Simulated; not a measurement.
# X-ray emission from the valence band of CsPbCl₃

CsPbCl₃ (space group Pm3̄m, No. 221), a = 5.605 Å. An r²SCAN calculation by the program (a plane-wave cutoff of 500 eV and 6 × 6 × 6 k-points); the density of states was taken on 8 × 8 × 8 k-points. Each emission line was made from the density of states around the emitting atom, broadened by 0.5 eV (Gaussian, full width), by the core hole's lifetime and by 0.08 eV more for each eV of depth, for the lifetime of the hole that is left in the band, without transition matrix elements; energies count from the valence-band top, not from the core level.

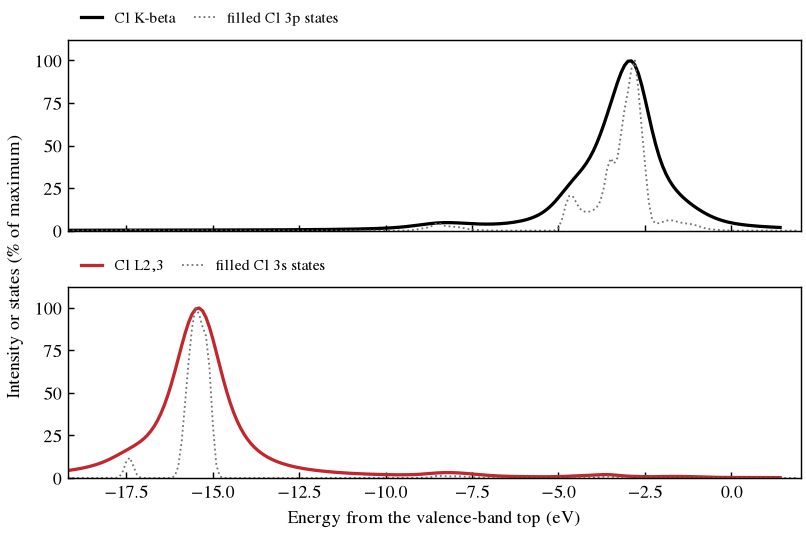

Maxima of at least 15 % of a line's height: Cl K-beta at −2.9 eV; Cl L2,3 at −15.4 eV. Each line shows only some of the states around its own atom: Cl K-beta the p states of Cl; Cl L2,3 the s and d states of Cl (this run's projection holds Cl 3s alone).

Spin–orbit coupling is left out. It splits the 6p states of Pb by over 1 eV, so the real states there look different.

The run (SCF, bands and DOS, r2SCAN, CsPbCl3, 5 atoms, k-mesh 6×6×6, cutoff 500 eV, dense mesh 8×8×8) took 36 s on 2 threads of Arm Neoverse V1, shared host.
